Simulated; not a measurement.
# GaAsH₃ (doublet): PBE, r2SCAN, PBE0, B3LYP, wB97M-V, B2PLYP, RPA-PBE over vertical spin and charge gaps, cc-pVTZ

Aim: run GaAsH₃ (doublet) with these functionals over vertical spin and charge gaps, and hold them against the top wave-function level at the same points.

The runs use an electronic-structure code, Gaussian basis; cc-pVTZ, all electrons in the functionals, frozen cores in the correlation of double hybrids and RPA.

To be run: PBE, r2SCAN, PBE0, B3LYP, wB97M-V, B2PLYP, RPA-PBE, at charge 0, doublet; charge 0, quartet; charge 1, singlet; charge 1, triplet.

9 further runs of the same task are left out: 4 for a known fault of the program, 5 set aside as unsound or not needed.

## Step 1: The geometry

The geometry is a PBE0/def2-TZVP stationary point (not a proven minimum). No spin-orbit coupling is included. The filled d shell of Ga, As may be among the frozen orbitals whatever the setting's name suggests; the logs give the count.

5 atoms, charge 0, spin multiplicity 2.

Atoms are counted from 1 here; the program's logs count them from 0.

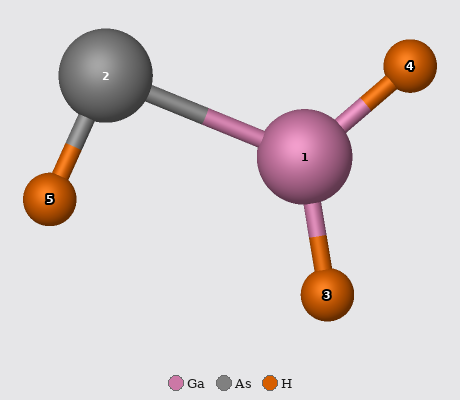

The structure; gallium pink, arsenic grey, hydrogen orange; atoms are numbered from 1 in the order of the file.

No dispersion term is added; wB97M-V holds VV10 nonlocal correlation. B3LYP takes the VWN-RPA correlation.

The geometry shown and the zero of energy belong to the point charge 0, doublet. The yardstick, UCCSDT(Q), and other wave-function levels (R restricted, U unrestricted, valence and pair active spaces) come from earlier runs.

## Step 2: PBE, charge 0, doublet

in.yaml reads:

```yaml
crystal:
  periodic: [false, false, false]
  atoms:
    - {symbol: Ga, position_ang: [0.000000, 0.014415, 1.238887]}
    - {symbol: As, position_ang: [0.000000, -0.033499, -1.189827]}
    - {symbol: H, position_ang: [0.000000, 1.367489, 2.035604]}
    - {symbol: H, position_ang: [0.000000, -1.366169, 1.989099]}
    - {symbol: H, position_ang: [0.000000, 1.491546, -1.281680]}
basis:
  gaussian: {orbitals: cc-pVTZ}
magnetization: {spin_polarized: true, initial_magnetization: 1}
hamiltonian: {xc: {name: PBE}}
output: {orbitals: {seedname: orbitals}}
```

Launch:

```console
$ dft run in.yaml --threads 2 --pin off --events-out ev --progress --plain --max-ram 24576MiB --backend cuda --devices 0, --max-vram 18GiB
```

What it wrote, cut to the lines that bear on the results:

```text
Functional definition: PBE
  name "PBE"
  cite "Perdew, Burke & Ernzerhof, Phys. Rev. Lett. 77, 3865 (1996) doi:10.1103/PhysRevLett.77.3865"
  parent pbe
[...]
914 factors; their error is unknown
[...]
mean field -113252.11279678 eV, -4161.9383802424 hartree, gradient 1.5e-5 eV, S^2 0.752967; 3 other end points of the search recorded, 0 dependent functions left out
reference -113252.11283815 eV, -4161.9383817629 hartree; 34, 33 occupied and 94, 95 virtual orbitals, 914 factors
Total energy: -113252.11283815 eV, -4161.9383817629 hartree
```

Run time: 9.5 s. Hardware: 1 × H100 (card shared with other runs) with 2 threads of AMD EPYC 7R13, shared host; peak host memory 0.78 GiB.

From the report: ⟨S²⟩ of the determinant 0.753 (pure doublet: 0.75).

## Step 3: PBE, charge 0, quartet

in.yaml: that of step 2 with these lines changed.

```diff
@@ -10,3 +10,3 @@
   gaussian: {orbitals: cc-pVTZ}
-magnetization: {spin_polarized: true, initial_magnetization: 1}
+magnetization: {spin_polarized: true, initial_magnetization: 3}
 hamiltonian: {xc: {name: PBE}}
```

The command is unchanged.

What it wrote, cut to the lines that bear on the results:

```text
Functional definition: PBE
  name "PBE"
  cite "Perdew, Burke & Ernzerhof, Phys. Rev. Lett. 77, 3865 (1996) doi:10.1103/PhysRevLett.77.3865"
  parent pbe
[...]
914 factors; their error is unknown
[...]
mean field -113248.39428837 eV, -4161.8017275788 hartree, gradient 1.5e-5 eV, S^2 3.755752; 8 other end points of the search recorded, 0 dependent functions left out
reference -113248.39433349 eV, -4161.8017292372 hartree; 35, 32 occupied and 93, 96 virtual orbitals, 914 factors
Total energy: -113248.39433349 eV, -4161.8017292372 hartree
```

It took 18 s on 1 × H100 (card shared with other runs) with 2 threads of AMD EPYC 7R13, shared host; peak host memory 0.78 GiB.

From the report: ⟨S²⟩ of the determinant 3.756 (pure quartet: 3.75).

From charge 0, doublet: +3.719 eV.

## Step 4: PBE, charge 1, singlet

in.yaml: that of step 3 with these lines changed.

```diff
@@ -10,3 +10,4 @@
   gaussian: {orbitals: cc-pVTZ}
-magnetization: {spin_polarized: true, initial_magnetization: 3}
+total_charge: 1
+magnetization: {spin_polarized: true, initial_magnetization: 0}
 hamiltonian: {xc: {name: PBE}}
```

Launch:

```console
$ dft run in.yaml --threads 1 --pin off --events-out ev --progress --plain --max-ram 4096MiB --backend cpu
```

What it wrote, cut to the lines that bear on the results:

```text
Functional definition: PBE
  name "PBE"
  cite "Perdew, Burke & Ernzerhof, Phys. Rev. Lett. 77, 3865 (1996) doi:10.1103/PhysRevLett.77.3865"
  parent pbe
[...]
914 factors; their error is unknown
[...]
mean field -113243.02732186 eV, -4161.6044951976 hartree, gradient 1.5e-5 eV, S^2 0.707288; 17 other end points of the search recorded, 0 dependent functions left out
reference -113243.02736450 eV, -4161.6044967647 hartree; 33, 33 occupied and 95, 95 virtual orbitals, 914 factors
Total energy: -113243.02736450 eV, -4161.6044967647 hartree
```

Run time: 43 s. Hardware: 1 thread of AMD EPYC 7R13, shared host; peak memory 0.33 GiB.

From the report: ⟨S²⟩ of the determinant 0.707 (pure singlet: 0.00). The determinant is far from a pure spin state, so its energy mixes those of several spin states (harmless only where they are near-degenerate, as at dissociation).

From charge 0, doublet: +9.085 eV.

## Step 5: PBE, charge 1, triplet

in.yaml: that of step 4 with these lines changed.

```diff
@@ -11,3 +11,3 @@
 total_charge: 1
-magnetization: {spin_polarized: true, initial_magnetization: 0}
+magnetization: {spin_polarized: true, initial_magnetization: 2}
 hamiltonian: {xc: {name: PBE}}
```

Launch:

```console
$ dft run in.yaml --threads 2 --pin off --events-out ev --progress --plain --max-ram 24576MiB --backend cuda --devices 0, --max-vram 18GiB
```

What it wrote, cut to the lines that bear on the results:

```text
Functional definition: PBE
  name "PBE"
  cite "Perdew, Burke & Ernzerhof, Phys. Rev. Lett. 77, 3865 (1996) doi:10.1103/PhysRevLett.77.3865"
  parent pbe
[...]
914 factors; their error is unknown
[...]
mean field -113243.01709917 eV, -4161.6041195208 hartree, gradient 1.8e-5 eV, S^2 2.004340; 3 other end points of the search recorded, 0 dependent functions left out
reference -113243.01714245 eV, -4161.6041211112 hartree; 34, 32 occupied and 94, 96 virtual orbitals, 914 factors
Total energy: -113243.01714245 eV, -4161.6041211112 hartree
```

Run time: 11 s. Hardware: 1 × H100 (card shared with other runs) with 2 threads of AMD EPYC 7R13, shared host; peak host memory 0.77 GiB.

From the report: ⟨S²⟩ of the determinant 2.004 (pure triplet: 2.00).

From charge 0, doublet: +9.096 eV.

## Step 6: r2SCAN, charge 0, doublet

in.yaml: that of step 5 with these lines changed.

```diff
@@ -10,5 +10,4 @@
   gaussian: {orbitals: cc-pVTZ}
-total_charge: 1
-magnetization: {spin_polarized: true, initial_magnetization: 2}
-hamiltonian: {xc: {name: PBE}}
-output: {orbitals: {seedname: orbitals}}
+magnetization: {spin_polarized: true, initial_magnetization: 1}
+hamiltonian: {xc: {name: r2SCAN}}
+output: {forces: true}
```

Launched as before.

What it wrote:

```text
Functional definition: r2SCAN
  name "r2SCAN"
  cite "Furness, Kaplan, Ning, Perdew & Sun, J. Phys. Chem. Lett. 11, 8208 (2020) doi:10.1021/acs.jpclett.0c02405"
  cite "Furness, Kaplan, Ning, Perdew & Sun, J. Phys. Chem. Lett. 11, 9248 (2020) doi:10.1021/acs.jpclett.0c03077"
  parent r2scan
  parameter k0 = 0.174
  parameter k1 = 0.065
  parameter a1 = 4.9479
  exchange = r2scan_x(k0 = k0, k1 = k1, a1 = a1)
  correlation = r2scan_c
914 factors; their error is unknown
mean field evaluation 1: about -113267.8453 eV, gradient 1.7e1 eV
mean field evaluation 2: about -113268.1076 eV, gradient 1.7e1 eV
mean field evaluation 4: about -113268.8941 eV, gradient 6.3e-1 eV
mean field evaluation 8: about -113268.8791 eV, gradient 2.3e-2 eV
mean field evaluation 16: about -113267.3118 eV, gradient 5.0e0 eV
mean field -113268.87913572 eV, -4162.5545318340 hartree, gradient 7.7e-5 eV, S^2 0.755802; 0 other end points of the search recorded, 0 dependent functions left out
the calculation of the forces begins
reference -113268.87915128 eV, -4162.5545324056 hartree; 34, 33 occupied and 94, 95 virtual orbitals, 914 factors
Total energy: -113268.87915128 eV, -4162.5545324056 hartree
Atom 0 at     0.000000     0.014415     1.238887 Å, force    -0.000000    -0.002220     0.088817 eV/Å
Atom 1 at     0.000000    -0.033499    -1.189827 Å, force     0.000000     0.028261     0.020349 eV/Å
Atom 2 at     0.000000     1.367489     2.035604 Å, force     0.000000    -0.098137    -0.059632 eV/Å
Atom 3 at     0.000000    -1.366169     1.989099 Å, force     0.000000     0.105064    -0.059461 eV/Å
Atom 4 at     0.000000     1.491546    -1.281680 Å, force    -0.000000    -0.032969     0.009928 eV/Å
Dipole moment:    -0.000000     0.060505     0.044995 e Å
```

It took 12 s on 1 × H100 (card shared with other runs) with 2 threads of AMD EPYC 7R13, shared host; peak host memory 0.81 GiB.

From the report: ⟨S²⟩ of the determinant 0.756 (pure doublet: 0.75).

## Step 7: r2SCAN, charge 0, quartet

in.yaml: that of step 6 with these lines changed.

```diff
@@ -10,3 +10,3 @@
   gaussian: {orbitals: cc-pVTZ}
-magnetization: {spin_polarized: true, initial_magnetization: 1}
+magnetization: {spin_polarized: true, initial_magnetization: 3}
 hamiltonian: {xc: {name: r2SCAN}}
```

The command is unchanged.

What it wrote:

```text
Functional definition: r2SCAN
  name "r2SCAN"
  cite "Furness, Kaplan, Ning, Perdew & Sun, J. Phys. Chem. Lett. 11, 8208 (2020) doi:10.1021/acs.jpclett.0c02405"
  cite "Furness, Kaplan, Ning, Perdew & Sun, J. Phys. Chem. Lett. 11, 9248 (2020) doi:10.1021/acs.jpclett.0c03077"
  parent r2scan
  parameter k0 = 0.174
  parameter k1 = 0.065
  parameter a1 = 4.9479
  exchange = r2scan_x(k0 = k0, k1 = k1, a1 = a1)
  correlation = r2scan_c
914 factors; their error is unknown
mean field evaluation 1: about -113263.4971 eV, gradient 1.8e1 eV
mean field evaluation 2: about -113258.1015 eV, gradient 2.8e1 eV
mean field evaluation 4: about -113265.1227 eV, gradient 2.7e0 eV
mean field evaluation 8: about -113265.1860 eV, gradient 1.5e-1 eV
mean field evaluation 16: about -113265.1681 eV, gradient 2.9e-3 eV
mean field evaluation 32: about -113263.8192 eV, gradient 6.5e-2 eV
mean field evaluation 64: about -113263.8196 eV, gradient 2.4e-3 eV
mean field -113265.16811491 eV, -4162.4181543346 hartree, gradient 5.5e-5 eV, S^2 3.762205; 8 other end points of the search recorded, 0 dependent functions left out
the calculation of the forces begins
reference -113265.16813181 eV, -4162.4181549556 hartree; 35, 32 occupied and 93, 96 virtual orbitals, 914 factors
Total energy: -113265.16813181 eV, -4162.4181549556 hartree
Atom 0 at     0.000000     0.014415     1.238887 Å, force    -0.000000    -0.591448     2.771949 eV/Å
Atom 1 at     0.000000    -0.033499    -1.189827 Å, force     0.000000     0.477611    -0.960070 eV/Å
Atom 2 at     0.000000     1.367489     2.035604 Å, force     0.000000     0.291991    -0.814145 eV/Å
Atom 3 at     0.000000    -1.366169     1.989099 Å, force    -0.000000    -0.065943    -0.642261 eV/Å
Atom 4 at     0.000000     1.491546    -1.281680 Å, force    -0.000000    -0.112212    -0.355472 eV/Å
Dipole moment:    -0.000000     0.096976    -0.809833 e Å
```

Run time: 19 s. Hardware: 1 × H100 (card shared with other runs) with 2 threads of AMD EPYC 7R13, shared host; peak host memory 0.81 GiB.

From the report: ⟨S²⟩ of the determinant 3.762 (pure quartet: 3.75).

From charge 0, doublet: +3.711 eV.

## Step 8: r2SCAN, charge 1, singlet

in.yaml: that of step 7 with these lines changed.

```diff
@@ -10,3 +10,4 @@
   gaussian: {orbitals: cc-pVTZ}
-magnetization: {spin_polarized: true, initial_magnetization: 3}
+total_charge: 1
+magnetization: {spin_polarized: true, initial_magnetization: 0}
 hamiltonian: {xc: {name: r2SCAN}}
```

Launch:

```console
$ dft run in.yaml --threads 1 --pin off --events-out ev --progress --plain --max-ram 4096MiB --backend cpu
```

What it wrote:

```text
Functional definition: r2SCAN
  name "r2SCAN"
  cite "Furness, Kaplan, Ning, Perdew & Sun, J. Phys. Chem. Lett. 11, 8208 (2020) doi:10.1021/acs.jpclett.0c02405"
  cite "Furness, Kaplan, Ning, Perdew & Sun, J. Phys. Chem. Lett. 11, 9248 (2020) doi:10.1021/acs.jpclett.0c03077"
  parent r2scan
  parameter k0 = 0.174
  parameter k1 = 0.065
  parameter a1 = 4.9479
  exchange = r2scan_x(k0 = k0, k1 = k1, a1 = a1)
  correlation = r2scan_c
914 factors; their error is unknown
mean field evaluation 1: about -113258.3644 eV, gradient 1.4e1 eV
mean field evaluation 2: about -113238.5563 eV, gradient 3.4e1 eV
mean field evaluation 4: about -113259.1811 eV, gradient 4.2e0 eV
mean field evaluation 8: about -113259.3344 eV, gradient 1.4e-1 eV
mean field evaluation 16: about -113259.4430 eV, gradient 7.4e-1 eV
mean field evaluation 32: about -113259.3345 eV, gradient 1.0e-1 eV
mean field evaluation 64: about -113259.2929 eV, gradient 1.6e0 eV
mean field evaluation 96: about -113259.3345 eV, gradient 2.0e-4 eV
mean field evaluation 128: about -113258.2381 eV, gradient 5.6e0 eV
mean field -113259.69960971 eV, -4162.2171904752 hartree, gradient 2.0e-5 eV, S^2 0.795168; 13 other end points of the search recorded, 0 dependent functions left out
the calculation of the forces begins
reference -113259.69962614 eV, -4162.2171910790 hartree; 33, 33 occupied and 95, 95 virtual orbitals, 914 factors
Total energy: -113259.69962614 eV, -4162.2171910790 hartree
Atom 0 at     0.000000     0.014415     1.238887 Å, force     0.000004    -0.433390     2.466005 eV/Å
Atom 1 at     0.000000    -0.033499    -1.189827 Å, force    -0.000004     0.324659    -0.937101 eV/Å
Atom 2 at     0.000000     1.367489     2.035604 Å, force    -0.000001     0.068597    -0.672415 eV/Å
Atom 3 at     0.000000    -1.366169     1.989099 Å, force    -0.000000     0.099004    -0.566494 eV/Å
Atom 4 at     0.000000     1.491546    -1.281680 Å, force     0.000002    -0.058869    -0.289995 eV/Å
Dipole moment:     0.000000     0.130637    -0.272708 e Å
```

Wall time 73 s (1 thread of AMD EPYC 7R13, shared host); peak memory 0.38 GiB.

From the report: ⟨S²⟩ of the determinant 0.795 (pure singlet: 0.00). The determinant is far from a pure spin state, so its energy mixes those of several spin states (harmless only where they are near-degenerate, as at dissociation).

From charge 0, doublet: +9.180 eV.

## Step 9: r2SCAN, charge 1, triplet

in.yaml: that of step 8 with these lines changed.

```diff
@@ -11,3 +11,3 @@
 total_charge: 1
-magnetization: {spin_polarized: true, initial_magnetization: 0}
+magnetization: {spin_polarized: true, initial_magnetization: 2}
 hamiltonian: {xc: {name: r2SCAN}}
```

Launch:

```console
$ dft run in.yaml --threads 2 --pin off --events-out ev --progress --plain --max-ram 24576MiB --backend cuda --devices 0, --max-vram 18GiB
```

What it wrote:

```text
Functional definition: r2SCAN
  name "r2SCAN"
  cite "Furness, Kaplan, Ning, Perdew & Sun, J. Phys. Chem. Lett. 11, 8208 (2020) doi:10.1021/acs.jpclett.0c02405"
  cite "Furness, Kaplan, Ning, Perdew & Sun, J. Phys. Chem. Lett. 11, 9248 (2020) doi:10.1021/acs.jpclett.0c03077"
  parent r2scan
  parameter k0 = 0.174
  parameter k1 = 0.065
  parameter a1 = 4.9479
  exchange = r2scan_x(k0 = k0, k1 = k1, a1 = a1)
  correlation = r2scan_c
914 factors; their error is unknown
mean field evaluation 1: about -113258.6695 eV, gradient 1.5e1 eV
mean field evaluation 2: about -113259.0486 eV, gradient 1.3e1 eV
mean field evaluation 4: about -113259.7225 eV, gradient 9.1e-1 eV
mean field evaluation 8: about -113259.7229 eV, gradient 4.8e-2 eV
mean field evaluation 16: about -113259.7077 eV, gradient 1.5e-3 eV
mean field evaluation 32: about -113258.6081 eV, gradient 6.1e0 eV
mean field -113259.70770327 eV, -4162.2174879081 hartree, gradient 4.2e-5 eV, S^2 2.009291; 3 other end points of the search recorded, 0 dependent functions left out
the calculation of the forces begins
reference -113259.70771984 eV, -4162.2174885168 hartree; 34, 32 occupied and 94, 96 virtual orbitals, 914 factors
Total energy: -113259.70771984 eV, -4162.2174885168 hartree
Atom 0 at     0.000000     0.014415     1.238887 Å, force     0.000000    -0.857619     2.309117 eV/Å
Atom 1 at     0.000000    -0.033499    -1.189827 Å, force     0.000000     0.658451    -0.397465 eV/Å
Atom 2 at     0.000000     1.367489     2.035604 Å, force     0.000000     0.293984    -0.792360 eV/Å
Atom 3 at     0.000000    -1.366169     1.989099 Å, force    -0.000000     0.044986    -0.604532 eV/Å
Atom 4 at     0.000000     1.491546    -1.281680 Å, force    -0.000000    -0.139802    -0.514759 eV/Å
Dipole moment:    -0.000000     0.139178    -0.116828 e Å
```

Run time: 12 s. Hardware: 1 × H100 (card shared with other runs) with 2 threads of AMD EPYC 7R13, shared host; peak host memory 0.8 GiB.

From the report: ⟨S²⟩ of the determinant 2.009 (pure triplet: 2.00).

From charge 0, doublet: +9.171 eV.

## Step 10: PBE0, charge 0, doublet

in.yaml: that of step 9 with these lines changed.

```diff
@@ -10,5 +10,4 @@
   gaussian: {orbitals: cc-pVTZ}
-total_charge: 1
-magnetization: {spin_polarized: true, initial_magnetization: 2}
-hamiltonian: {xc: {name: r2SCAN}}
-output: {forces: true}
+magnetization: {spin_polarized: true, initial_magnetization: 1}
+hamiltonian: {xc: {name: PBE0}}
+output: {forces: true, orbitals: {seedname: orbitals}}
```

Same command.

What it wrote, cut to the lines that bear on the results:

```text
Functional definition: PBE0
  name "PBE0"
  cite "Adamo & Barone, J. Chem. Phys. 110, 6158 (1999) doi:10.1063/1.478522"
  cite "Perdew, Burke & Ernzerhof, Phys. Rev. Lett. 77, 3865 (1996) doi:10.1103/PhysRevLett.77.3865"
  parent pbe
[...]
1004 factors; their error is unknown
[...]
mean field -113255.12035809 eV, -4162.0489060821 hartree, gradient 2.6e-5 eV, S^2 0.754195; 1 other end points of the search recorded, 0 dependent functions left out
[...]
Atom 1 at     0.000000    -0.033499    -1.189827 Å, force    -0.000000     0.004486    -0.027564 eV/Å
Atom 2 at     0.000000     1.367489     2.035604 Å, force     0.000000    -0.016641    -0.014638 eV/Å
Atom 3 at     0.000000    -1.366169     1.989099 Å, force     0.000000     0.018237    -0.011678 eV/Å
Atom 4 at     0.000000     1.491546    -1.281680 Å, force    -0.000000    -0.003595     0.000644 eV/Å
Dipole moment:    -0.000000     0.059411     0.050899 e Å
```

Wall time 11 s (1 × H100 (card shared with other runs) with 2 threads of AMD EPYC 7R13, shared host); peak host memory 0.81 GiB.

From the report: ⟨S²⟩ of the determinant 0.754 (pure doublet: 0.75).

## Step 11: PBE0, charge 0, quartet

in.yaml: that of step 10 with these lines changed.

```diff
@@ -10,3 +10,3 @@
   gaussian: {orbitals: cc-pVTZ}
-magnetization: {spin_polarized: true, initial_magnetization: 1}
+magnetization: {spin_polarized: true, initial_magnetization: 3}
 hamiltonian: {xc: {name: PBE0}}
```

Same command.

What it wrote, cut to the lines that bear on the results:

```text
Functional definition: PBE0
  name "PBE0"
  cite "Adamo & Barone, J. Chem. Phys. 110, 6158 (1999) doi:10.1063/1.478522"
  cite "Perdew, Burke & Ernzerhof, Phys. Rev. Lett. 77, 3865 (1996) doi:10.1103/PhysRevLett.77.3865"
  parent pbe
[...]
1004 factors; their error is unknown
[...]
mean field -113251.31132481 eV, -4161.9089266907 hartree, gradient 4.4e-5 eV, S^2 3.758574; 2 other end points of the search recorded, 0 dependent functions left out
[...]
Atom 1 at     0.000000    -0.033499    -1.189827 Å, force    -0.000000     0.423099    -1.098915 eV/Å
Atom 2 at     0.000000     1.367489     2.035604 Å, force    -0.000000     0.344841    -0.783364 eV/Å
Atom 3 at     0.000000    -1.366169     1.989099 Å, force    -0.000000    -0.136836    -0.612719 eV/Å
Atom 4 at     0.000000     1.491546    -1.281680 Å, force    -0.000000    -0.066474    -0.356478 eV/Å
Dipole moment:    -0.000000     0.092153    -0.829860 e Å
```

Run time: 7 s. Hardware: 1 × H100 (card shared with other runs) with 2 threads of AMD EPYC 7R13, shared host; peak host memory 0.81 GiB.

From the report: ⟨S²⟩ of the determinant 3.759 (pure quartet: 3.75).

From charge 0, doublet: +3.809 eV.

## Step 12: PBE0, charge 1, singlet

in.yaml: that of step 11 with these lines changed.

```diff
@@ -10,3 +10,4 @@
   gaussian: {orbitals: cc-pVTZ}
-magnetization: {spin_polarized: true, initial_magnetization: 3}
+total_charge: 1
+magnetization: {spin_polarized: true, initial_magnetization: 0}
 hamiltonian: {xc: {name: PBE0}}
```

Launch:

```console
$ dft run in.yaml --threads 1 --pin off --events-out ev --progress --plain --max-ram 4096MiB --backend cpu
```

What it wrote, cut to the lines that bear on the results:

```text
Functional definition: PBE0
  name "PBE0"
  cite "Adamo & Barone, J. Chem. Phys. 110, 6158 (1999) doi:10.1063/1.478522"
  cite "Perdew, Burke & Ernzerhof, Phys. Rev. Lett. 77, 3865 (1996) doi:10.1103/PhysRevLett.77.3865"
  parent pbe
[...]
1004 factors; their error is unknown
[...]
mean field -113245.97708474 eV, -4161.7128969840 hartree, gradient 2.4e-5 eV, S^2 0.687638; 6 other end points of the search recorded, 0 dependent functions left out
[...]
Atom 1 at     0.000000    -0.033499    -1.189827 Å, force     0.000001     0.261414    -1.097427 eV/Å
Atom 2 at     0.000000     1.367489     2.035604 Å, force     0.000000     0.101447    -0.610005 eV/Å
Atom 3 at     0.000000    -1.366169     1.989099 Å, force     0.000000     0.035478    -0.514406 eV/Å
Atom 4 at     0.000000     1.491546    -1.281680 Å, force    -0.000000    -0.026485    -0.269497 eV/Å
Dipole moment:    -0.000000     0.129666    -0.313462 e Å
```

It took 23 s on 1 thread of AMD EPYC 7R13, shared host; peak memory 0.43 GiB.

From the report: ⟨S²⟩ of the determinant 0.688 (pure singlet: 0.00). The determinant is far from a pure spin state, so its energy mixes those of several spin states (harmless only where they are near-degenerate, as at dissociation).

From charge 0, doublet: +9.143 eV.

[end of part 1 of 3]
